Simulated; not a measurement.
# C₄H₁₁Al: a spread of methods and bases, part 2 of 2

Gaussian basis; the settings change from run to run. The steps go on from the part before.

## Step 8: MP2/cc-pVTZ-DK

Options: finite nuclei, correlated electrons set to all, high accuracy.

in.yaml

```yaml
crystal:
  periodic: [false, false, false]
  atoms:
    - {symbol: C, position_ang: [-0.534258, 0.580749, -1.295787]}
    - {symbol: C, position_ang: [-0.011434, -0.029821, 0.005710]}
    - {symbol: C, position_ang: [1.451493, 0.380538, 0.188578]}
    - {symbol: C, position_ang: [-0.108879, -1.550257, -0.067588]}
    - {symbol: Al, position_ang: [-1.048991, 0.718304, 1.515852]}
    - {symbol: H, position_ang: [-0.485121, 1.674212, -1.289031]}
    - {symbol: H, position_ang: [0.067229, 0.235272, -2.149077]}
    - {symbol: H, position_ang: [-1.571019, 0.294528, -1.502670]}
    - {symbol: H, position_ang: [1.896677, -0.053690, 1.090342]}
    - {symbol: H, position_ang: [1.572873, 1.466965, 0.246045]}
    - {symbol: H, position_ang: [2.055213, 0.032835, -0.662243]}
    - {symbol: H, position_ang: [-1.138544, -1.890514, -0.212641]}
    - {symbol: H, position_ang: [0.267031, -2.031458, 0.840230]}
    - {symbol: H, position_ang: [0.483230, -1.935662, -0.909870]}
    - {symbol: H, position_ang: [-1.070885, 2.298427, 1.714938]}
    - {symbol: H, position_ang: [-1.847617, -0.213027, 2.531515]}
basis:
  gaussian: {orbitals: cc-pVTZ-DK, nuclear_model: gaussian}
hamiltonian: {xc: {name: HF}}
correlation: {method: mp2, electrons: all}
accuracy: high
output: {forces: true}
```

Launch:

```console
$ dft run in.yaml --threads 4 --pin off --events-out ev --progress --plain --max-ram 10444MiB
```

Standard output:

```text
Functional definition: HF
  name "HF"
  cite "Fock, Z. Phys. 61, 126 (1930) doi:10.1007/BF01340294"
  parent pbe
  exchange = exact_x
  correlation = 0
5666 factors; integrals over basis functions are off by at most 2.5e-8 eV
mean field evaluation 1: about -10888.6732 eV, gradient 3.9e1 eV
mean field evaluation 2: about -10888.9184 eV, gradient 3.9e1 eV
mean field evaluation 4: about -10893.3518 eV, gradient 4.8e0 eV
mean field evaluation 8: about -10893.4347 eV, gradient 2.1e-1 eV
mean field evaluation 16: about -10893.4349 eV, gradient 5.8e-8 eV
mean field -10893.43494388 eV, -400.3263503523 hartree, gradient 5.8e-8 eV, S^2 0.000000; 0 other end points of the search recorded, 0 dependent functions left out
reference -10893.43494388 eV, -400.3263503523 hartree; 24, 24 occupied and 284, 284 virtual orbitals, 5666 factors
second order -25.37936129 eV of doubles, -0.00000000 eV of singles
the calculation of the forces begins
Total energy: -10918.81430518 eV, -401.2590246771 hartree
Relativity: scalar
Atom 0 at    -0.534258     0.580749    -1.295787 Å, force    -0.002165     0.030890    -0.163532 eV/Å
Atom 1 at    -0.011434    -0.029821     0.005710 Å, force    -0.047641     0.029393     0.066838 eV/Å
Atom 2 at     1.451493     0.380538     0.188578 Å, force     0.161469     0.013785    -0.042113 eV/Å
Atom 3 at    -0.108879    -1.550257    -0.067588 Å, force     0.027859    -0.142845    -0.055425 eV/Å
Atom 4 at    -1.048991     0.718304     1.515852 Å, force    -0.019747    -0.011606     0.025574 eV/Å
Atom 5 at    -0.485121     1.674212    -1.289031 Å, force     0.008554    -0.215569     0.032532 eV/Å
Atom 6 at     0.067229     0.235272    -2.149077 Å, force    -0.089295     0.040219     0.193241 eV/Å
Atom 7 at    -1.571019     0.294528    -1.502670 Å, force     0.201897     0.042181     0.074634 eV/Å
Atom 8 at     1.896677    -0.053690     1.090342 Å, force    -0.121621     0.074207    -0.166760 eV/Å
Atom 9 at     1.572873     1.466965     0.246045 Å, force    -0.061067    -0.208883    -0.018606 eV/Å
Atom 10 at     2.055213     0.032835    -0.662243 Å, force    -0.154805     0.047387     0.144238 eV/Å
Atom 11 at    -1.138544    -1.890514    -0.212641 Å, force     0.192018     0.098810     0.028666 eV/Å
Atom 12 at     0.267031    -2.031458     0.840230 Å, force    -0.066811     0.124752    -0.165364 eV/Å
Atom 13 at     0.483230    -1.935662    -0.909870 Å, force    -0.102133     0.118070     0.151874 eV/Å
Atom 14 at    -1.070885     2.298427     1.714938 Å, force     0.007421    -0.119049    -0.023323 eV/Å
Atom 15 at    -1.847617    -0.213027     2.531515 Å, force     0.066068     0.078260    -0.082474 eV/Å
Dipole moment:     0.064648    -0.050406    -0.096704 e Å
```

Run time: 34 s. Hardware: 4 threads of AMD EPYC 9R45, shared host; peak memory 3.3 GiB.

Largest force 0.219 eV/Å, dipole 0.61 D.

## Step 9: SVWN5/def2-TZVP

Edit in.yaml of step 8 so:

```diff
@@ -20,6 +20,4 @@
 basis:
-  gaussian: {orbitals: cc-pVTZ-DK, nuclear_model: gaussian}
-hamiltonian: {xc: {name: HF}}
-correlation: {method: mp2, electrons: all}
-accuracy: high
+  gaussian: {orbitals: def2-TZVP}
+hamiltonian: {xc: {name: SVWN5}}
 output: {forces: true}
```

Same command.

Standard output:

```text
Functional definition: SVWN5
  name "SVWN5"
  cite "Dirac, Proc. Camb. Phil. Soc. 26, 376 (1930) doi:10.1017/S0305004100016108"
  cite "Slater, Phys. Rev. 81, 385 (1951) doi:10.1103/PhysRev.81.385"
  cite "Vosko, Wilk & Nusair, Can. J. Phys. 58, 1200 (1980) doi:10.1139/p80-159"
  exchange = slater_x
  correlation = vwn5_c
1463 factors; their error is unknown
mean field evaluation 1: about -10832.5672 eV, gradient 9.7e1 eV
mean field evaluation 2: about -10705.1432 eV, gradient 2.1e2 eV
mean field evaluation 4: about -10854.7685 eV, gradient 2.0e1 eV
mean field evaluation 8: about -10855.6354 eV, gradient 3.5e-1 eV
mean field evaluation 16: about -10855.5911 eV, gradient 4.6e-4 eV
mean field -10855.59111785 eV, -398.9356153969 hartree, gradient 6.6e-6 eV, S^2 0.000000; 0 other end points of the search recorded, 0 dependent functions left out
the calculation of the forces begins
reference -10855.59116820 eV, -398.9356172473 hartree; 24, 24 occupied and 203, 203 virtual orbitals, 1463 factors
Total energy: -10855.59116820 eV, -398.9356172473 hartree
Atom 0 at    -0.534258     0.580749    -1.295787 Å, force     0.139170    -0.207869     0.589469 eV/Å
Atom 1 at    -0.011434    -0.029821     0.005710 Å, force     0.138030    -0.091536    -0.198056 eV/Å
Atom 2 at     1.451493     0.380538     0.188578 Å, force    -0.629199    -0.128734     0.021443 eV/Å
Atom 3 at    -0.108879    -1.550257    -0.067588 Å, force     0.003442     0.624504     0.078906 eV/Å
Atom 4 at    -1.048991     0.718304     1.515852 Å, force     0.154923    -0.106528    -0.224510 eV/Å
Atom 5 at    -0.485121     1.674212    -1.289031 Å, force     0.027221     0.314186     0.013562 eV/Å
Atom 6 at     0.067229     0.235272    -2.149077 Å, force     0.210539    -0.130104    -0.222046 eV/Å
Atom 7 at    -1.571019     0.294528    -1.502670 Å, force    -0.280420    -0.092618    -0.055588 eV/Å
Atom 8 at     1.896677    -0.053690     1.090342 Å, force     0.118276    -0.133320     0.242356 eV/Å
Atom 9 at     1.572873     1.466965     0.246045 Å, force     0.020526     0.314537     0.006728 eV/Å
Atom 10 at     2.055213     0.032835    -0.662243 Å, force     0.137132    -0.123723    -0.277441 eV/Å
Atom 11 at    -1.138544    -1.890514    -0.212641 Å, force    -0.292143    -0.084158    -0.042998 eV/Å
Atom 12 at     0.267031    -2.031458     0.840230 Å, force     0.109941    -0.124536     0.259250 eV/Å
Atom 13 at     0.483230    -1.935662    -0.909870 Å, force     0.185432    -0.068075    -0.256769 eV/Å
Atom 14 at    -1.070885     2.298427     1.714938 Å, force     0.011831     0.119018    -0.003804 eV/Å
Atom 15 at    -1.847617    -0.213027     2.531515 Å, force    -0.054700    -0.081043     0.069498 eV/Å
Dipole moment:     0.072652    -0.052973    -0.107075 e Å
```

Run time: 1 s. Hardware: 4 threads of AMD EPYC 9R45, shared host.

Largest force 0.643 eV/Å, dipole 0.67 D.

## Step 10: RPBE/cc-pVTZ-DK

Set apart from the defaults: atoms shaken by 0.08 Å, a point charge of 0.50 e beside it, D4 dispersion.

in.yaml

```yaml
crystal:
  periodic: [false, false, false]
  atoms:
    - {symbol: C, position_ang: [-0.534751, 0.449719, -1.275037]}
    - {symbol: C, position_ang: [0.097581, -0.057966, -0.011556]}
    - {symbol: C, position_ang: [1.485562, 0.333434, 0.211933]}
    - {symbol: C, position_ang: [-0.082975, -1.620280, -0.077107]}
    - {symbol: Al, position_ang: [-1.094137, 0.615440, 1.690345]}
    - {symbol: H, position_ang: [-0.563229, 1.772867, -1.264992]}
    - {symbol: H, position_ang: [0.106199, 0.262098, -2.316385]}
    - {symbol: H, position_ang: [-1.451899, 0.165521, -1.466665]}
    - {symbol: H, position_ang: [1.965403, -0.142546, 1.085643]}
    - {symbol: H, position_ang: [1.640481, 1.427252, 0.263980]}
    - {symbol: H, position_ang: [2.123102, -0.017567, -0.629174]}
    - {symbol: H, position_ang: [-1.086515, -1.923678, -0.081674]}
    - {symbol: H, position_ang: [0.230527, -2.040045, 0.946139]}
    - {symbol: H, position_ang: [0.343703, -1.907380, -0.792712]}
    - {symbol: H, position_ang: [-1.017897, 2.541666, 1.710975]}
    - {symbol: H, position_ang: [-1.771010, -0.289073, 2.633129]}
basis:
  gaussian: {orbitals: cc-pVTZ-DK, point_charges: [{charge: 0.50, position_ang: [6.594, 0.243, -0.511]}]}
hamiltonian: {xc: {name: RPBE}, dispersion: d4}
```

Launched as before.

Standard output:

```text
Functional definition: RPBE
  name "RPBE"
  cite "Hammer, Hansen & Nørskov, Phys. Rev. B 59, 7413 (1999) doi:10.1103/PhysRevB.59.7413"
  cite "Perdew, Burke & Ernzerhof, Phys. Rev. Lett. 77, 3865 (1996) doi:10.1103/PhysRevLett.77.3865"
  parameter kappa = 0.804
  parameter beta = 0.06672455060314922
  exchange = rpbe_x(kappa = kappa, mu = beta*pi^2/3)
  correlation = pbe_c(beta = beta)
1590 factors; their error is unknown
mean field evaluation 1: about -10914.7675 eV, gradient 9.2e1 eV
mean field evaluation 2: about -10742.2064 eV, gradient 2.4e2 eV
mean field evaluation 4: about -10934.1344 eV, gradient 2.7e1 eV
mean field evaluation 8: about -10935.8164 eV, gradient 2.1e-1 eV
mean field evaluation 16: about -10935.7838 eV, gradient 6.7e-4 eV
mean field -10935.78382929 eV, -401.8826431859 hartree, gradient 6.8e-5 eV, S^2 0.000000; 0 other end points of the search recorded, 0 dependent functions left out
reference -10935.78388460 eV, -401.8826452186 hartree; 24, 24 occupied and 284, 284 virtual orbitals, 1590 factors
Total energy: -10937.05621193 eV, -401.9294023855 hartree
Relativity: scalar
```

Wall time 1.6 s (4 threads of AMD EPYC 9R45, shared host).

## Step 11: All runs side by side

```
               level  charge  multiplicity               geometry  functions  energy (eV)   time
r2SCAN50/aug-pcseg-2       0             1                relaxed        487   -10921.586   11 s
  BHLYP/ANO-RCC-VTZP       0             1  relaxed, point charge        308   -10937.068  8.5 s
    wB97X/cc-pVTZ-DK       0             1                relaxed        308   -10938.209    7 s
wB97M-V/x2c-TZVPPall       0             1                relaxed        320   -10936.018   41 s
    SVWN5/def2-TZVPD       0             1  relaxed, point charge        290   -10855.750  1.1 s
       PBE/6-31++G**       0             1                relaxed        165   -10913.762  1.1 s
      MP2/cc-pVTZ-DK       0             1                relaxed        308   -10918.814   34 s
     SVWN5/def2-TZVP       0             1                relaxed        227   -10855.591    1 s
     RPBE/cc-pVTZ-DK       0             1   shaken, point charge        308   -10937.056  1.6 s
```

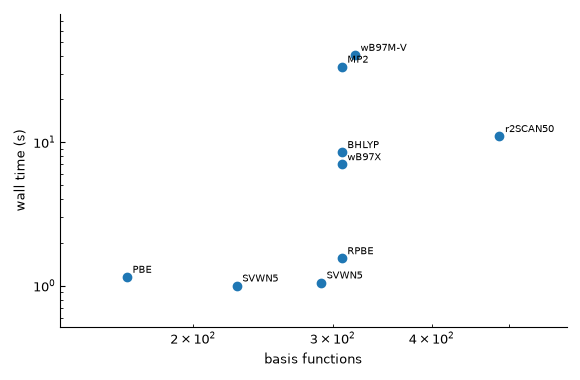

Wall time against the number of basis functions (shared host).

## Step 12: Summary of results

What follows sums up all 2 parts.

```
                                         quantity                       value
                                             runs                           9
                                         quickest        SVWN5/def2-TZVP, 1 s
                                          slowest  wB97M-V/x2c-TZVPPall, 41 s
spread of total energies, same state and geometry                     82.6 eV
                  dipole, same state and geometry              0.60 to 0.67 D
```

wB97M-V/x2c-TZVPPall took 41 times as long as SVWN5/def2-TZVP. The jobs differ in tasks and options as well as level. Total energies at one charge and spin differ by 83 eV between levels, so only differences within one level mean anything. Some of these runs are scalar-relativistic and others not, which shifts the totals of all-electron atoms past neon by eV; core potentials, where a basis has them, take the core out of the total altogether. At the PBE0-D4/def2-TZVP geometry and in the same state, runs without warnings or point charges leave forces up to 0.64 eV/Å (SVWN5/def2-TZVP). At that geometry and state the dipole changes by 11 % between the lowest and highest value.
